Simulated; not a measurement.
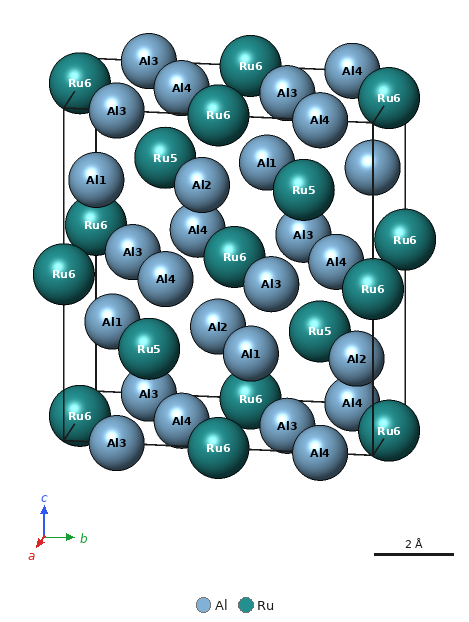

**Figure 1.** The structure as given in the input (spheres-only view of the cell 4 times as large as that of the calculation, set on its symmetry axes, seen slightly off an axis; atoms are numbered from 1 in the order of the input). An atom can appear more than once, as a periodic image.

Run report: Al₂Ru, single-point calculation

System: Al₂Ru (Fddd, 6 atoms in the cell).
Method: DFT r2SCAN, scalar-relativistic, plane waves, PAW, no spin polarisation.

The structure derives from a Materials Project entry. Figures and captions count atoms from 1; the log counts them from 0 in places.

The input
```yaml
crystal:
  lattice:
    - [0.0, 3.9898374997, 4.3915250777]
    - [2.3524746913, 0.0, 4.3915250777]
    - [2.3524746913, 3.9898374997, 0.0]
  atoms:
    - { symbol: Al, position: [0.07906103, 0.42093897, 0.07906103] }
    - { symbol: Al, position: [0.42093897, 0.07906103, 0.42093897] }
    - { symbol: Al, position: [0.17093897, 0.82906103, 0.17093897] }
    - { symbol: Al, position: [0.82906103, 0.17093897, 0.82906103] }
    - { symbol: Ru, position: [0.75, 0.75, 0.75] }
    - { symbol: Ru, position: [0.5, 0.5, 0.5] }
basis:
  ecutwfc: 500
kpoints:
  mp_grid: { grid: [6, 6, 6] }
hamiltonian:
  xc: r2scan
scf:
  occupations: { method: gaussian, width: 0.1 }
output:
  forces: true
  stress: true
  eigenvalues: true
```

Hardware: 1 thread of Arm Neoverse V1, 24 GiB of memory available, shared host.

Command:
```bash
dft run input.yaml --threads 1 --pin off --max-ram 2560MiB --backend cpu --events-out ev --progress --plain --runs-dir out
```

Log
```
Engine: dft, aarch64-unknown-linux-gnu
Pseudopotentials: kind: paw
Pseudopotential: Al, paw, valence charge 3, recommended cutoff 500 eV (meta_gga), Al.paw
Pseudopotential: Ru, paw, valence charge 16, recommended cutoff 500 eV (meta_gga), Ru.paw
Functional definition: r2SCAN
  parameter k0 = 0.174
  parameter k1 = 0.065
  parameter a1 = 4.9479
  exchange = r2scan_x(k0 = k0, k1 = k1, a1 = a1)
  correlation = r2scan_c
Crystal: 6 atoms, lattice volume = 82.438 Å³
Basis set: ecut = 500 eV, 2075 PW (Γ), exchange–correlation on 180×160×144 points (64 copies of the dense FFT grid, shifted against one another)
Bands: 28, of which v1, the nominal top of the filled ones, is band 22 counted from 1 (21 counted from 0)
Symmetry: 8 space group operations
Space group: Fddd (ITA 70), of the structure as read, at distance tolerance 4.4e-5 Å
k-points: 46 of 216
Non-local potential: Al, projectors of the file, l = 0: 2, l = 1: 2, l = 2: 1
Non-local potential: Ru, projectors of the file, l = 0: 3, l = 1: 2, l = 2: 2, l = 3: 1
PAW form: soft (Blöchl's): semilocal exchange-correlation on the pseudo side does not see the compensation charge
PAW frozen core: Al, regenerated for the run's functional (the file was generated under x = pbe(κ = 0.804, μ = 0.2195149727645171), c = pbe(β = 0.06672455060314922))
PAW frozen core: Ru, regenerated for the run's functional (the file was generated under x = pbe(κ = 0.804, μ = 0.2195149727645171), c = pbe(β = 0.06672455060314922))
PAW one-centre angular grid: Al, 302 points (default); XC on 160 Gauss nodes
PAW one-centre angular grid: Ru, 590 points (default); XC on 160 Gauss nodes
Initial density: superposition of atomic densities (neutral atoms: chi_scale 0, normalization atom), corrected by the library's trained network
Initial wavefunctions: pseudopotential atomic-orbital guess
Functional: x = r2scan, c = r2scan; τ floored in thin density (d = 2e-4 eV/Å³)
SCF iter   1: F=—  HF=-13947.618395 eV  |F-HF|=—  |Δ(HF+E_count)|=         —  Δρ=6.36e-3  dr2=2.76e-2  dr2_τ=5.20e-2  ethr=1.77e-3  ⟨swp⟩=6.7  Hψ=6058  notcnv=0
preconditioner: auto → none  [insulator: Δε(μ)=0.141 eV  Ē_g=6.943 eV  σ=0.100 eV  W_gap=0.67  n_scr=16 (ndim 8)  ℏωp=21.6 eV  f_vac=0.000  D(μ)=0.09/eV (n_scr^D=0)  ε∞_Penn≈10.7]
SCF iter   2: F=—  HF=-13947.670643 eV  |F-HF|=—  |Δ(HF+E_count)|=   5.22e-2  Δρ=4.76e-3  dr2=1.86e-2  dr2_τ=1.40e-3  ethr=6.27e-5  ⟨swp⟩=2.0  Hψ=2516  notcnv=0  defer=60
SCF iter   3: F=—  HF=-13947.674054 eV  |F-HF|=—  |Δ(HF+E_count)|=   3.41e-3  Δρ=4.97e-3  dr2=3.59e-2  dr2_τ=2.96e-3  ethr=4.23e-5  ⟨swp⟩=2.0  Hψ=2287  notcnv=0  defer=60
SCF iter   4: F=—  HF=-13947.668281 eV  |F-HF|=—  |Δ(HF+E_count)|=   5.77e-3  Δρ=5.34e-4  dr2=1.63e-4  dr2_τ=8.91e-6  ethr=4.23e-5  ⟨swp⟩=2.0  Hψ=1734  notcnv=0  defer=60
SCF iter   5: F=—  HF=-13947.668288 eV  |F-HF|=—  |Δ(HF+E_count)|=   7.23e-6  Δρ=2.19e-4  dr2=1.92e-5  dr2_τ=1.58e-6  ethr=3.70e-7  ⟨swp⟩=2.5  Hψ=2208  notcnv=0  defer=60
SCF iter   6: F=—  HF=-13947.668301 eV  |F-HF|=—  |Δ(HF+E_count)|=   1.25e-5  Δρ=2.98e-5  dr2=3.09e-7  dr2_τ=1.98e-8  ethr=4.36e-8  ⟨swp⟩=2.0  Hψ=1873  notcnv=0  defer=60
SCF iter   7: F=-13947.668301 eV  HF=-13947.668301 eV  |F-HF|=5.07e-9  |Δ(HF+E_count)|=   3.20e-7  Δρ=3.95e-6  dr2=4.65e-9  dr2_τ=9.80e-10  ethr=2.27e-10  ⟨swp⟩=8.3  Hψ=5987  notcnv=0
SCF 1 converged in 7 iterations: F = -13947.668301 eV  dr2 = 4.65e-9
  greatest PAW one-centre occupation: 0.997 electrons in one spin orbital (limit 2), on the Ru atom at site 5 (counted from 0), in its partial waves of l = 1
SCF converged after 7 iterations
Free energy (F): -13947.668301 eV
Harris-Foulkes:  -13947.668301 eV  (|F-HF|=5.07e-9)
Internal energy: -13947.667940 eV  (E = F + TS)
E sigma→0 (E₀):  -13947.668121 eV
Entropy (-TS):   -0.000361 eV (-0.060 meV/atom)
Fermi energy:    14.182184 eV
--- Per-component energies (eV) ---
  E_band       = -320.956351
  E_kinetic    = 1133.897219
  E_local      = -4202.405672  (includes V_loc(G=0)·N_el)
  E_nonlocal   = 725.817775
  E_hartree    = 1559.277589
  E_xc         = -521.108613
  E_vxc        = -667.484925  (∫ρ·V_xc dr)
  E_paw        = -8852.376254  (= ΣΔE_a)
  E_vpaw       = -472.975534  (= ΣTr[D̂ρ^β])
  E_aug_tail   = 0.000178  (compensation charges beyond the density's cutoff)
  E_vtau       = 43.641206  (kinetic-family band-sum trace: ∫τ·v_τ [+ j·A + Jᵃ·Aᵃ] dr)
  E_ewald      = -3789.907819
  E_core_change = -0.862343  (= ΣΔE_core)
  E_smearing   = -0.000361  (= −TS)
  E_closure    = 0.000000  (closes the sum)
  Σ components = -13947.668301   (vs F -13947.668301, Δ=0.00e0)
--- Forces (eV/Å), atoms counted from 1 ---
  atom   1  Al     0.00000000    -0.00309294     0.00000000
  atom   2  Al     0.00000000     0.00309294     0.00000000
  atom   3  Al     0.00000000     0.00309294     0.00000000
  atom   4  Al    -0.00000000    -0.00309294     0.00000000
  atom   5  Ru     0.00000000     0.00000000     0.00000000
  atom   6  Ru    -0.00000000     0.00000000     0.00000000
  max |Σ_I F_I| component: 0.00e0 eV/Å
--- Stress (GPa, compression-positive) ---
        0.081269       0.000000       0.000000
        0.000000      -0.001872       0.000000
        0.000000       0.000000       0.048351
  P = ⅓ Tr σ = 0.0426 GPa (0.426 kbar)
--- Band table (eV; the first three rows and the last of 46) ---
  k-point 0: bands = ["-60.6239", "-60.6096", "-29.9893", "-29.9060", "-29.8957", "-29.8424", "-29.8326", "-29.8304", "2.4680", "7.5917", "9.1742", "9.1851", "9.7301", "10.3642", "10.5063", "10.6068", "10.6791", "10.9862", "12.0065", "12.7640", "12.8864", "14.1128", "15.9627", "16.4816", "16.6312", "16.8360", "17.0269", "17.7702"]
  k-point 1: bands = ["-60.6231", "-60.6103", "-29.9864", "-29.9148", "-29.8902", "-29.8450", "-29.8319", "-29.8296", "2.8135", "7.5721", "8.3794", "9.0761", "9.4694", "10.4910", "10.5493", "10.8355", "10.9915", "11.4217", "11.8410", "12.5513", "12.7648", "13.0775", "15.3072", "15.9968", "16.4634", "16.5748", "17.3885", "18.2758"]
  k-point 2: bands = ["-60.6214", "-60.6120", "-29.9796", "-29.9271", "-29.8868", "-29.8473", "-29.8326", "-29.8273", "3.8044", "6.9701", "7.4381", "9.1327", "9.6171", "9.7738", "10.2942", "10.9492", "11.3020", "11.6424", "11.7698", "12.0859", "12.6000", "12.9019", "14.6849", "15.3279", "16.1407", "17.2211", "18.1141", "19.1039"]
  k-point 45: bands = ["-60.6167", "-60.6167", "-29.9441", "-29.9441", "-29.8852", "-29.8852", "-29.8208", "-29.8208", "4.5051", "4.5051", "8.6392", "8.6392", "10.1411", "10.1411", "10.4986", "10.4986", "11.7118", "11.7118", "12.4525", "12.4525", "12.7392", "12.7392", "16.4718", "16.4718", "16.7915", "16.7915", "17.9476", "17.9476"]
```

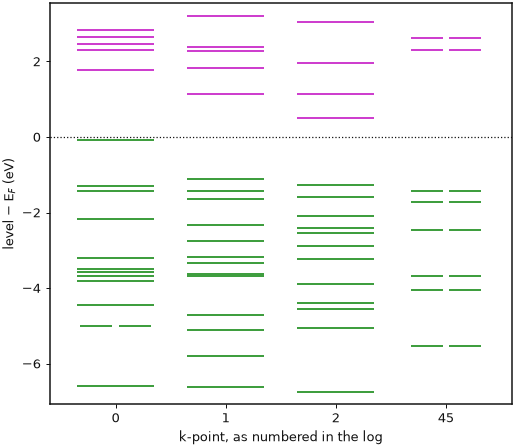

**Figure 2.** Kohn–Sham levels near the Fermi level (dotted) at the few k-points that the log prints; levels within 0.02 eV of each other stand side by side. Among these points the highest filled and lowest empty levels are 0.57 eV apart; the gap on the full mesh, 0.17 eV, has an edge at a point that isn't printed.

Key numbers

| quantity | value |
| --- | --- |
| outcome | converged |
| space group (tolerance 0.01 Å) | Fddd (70) |
| electrons treated | 44 |
| free energy | −13947.6683 eV |
| Fermi energy | 14.182 eV |
| gap on the k-point mesh | 0.17 eV |
| pressure | 0.04 GPa |
| largest force (length of the vector) | 0.003 eV/Å |
| wall time | 22 s |
| peak memory | 0.68 GiB |
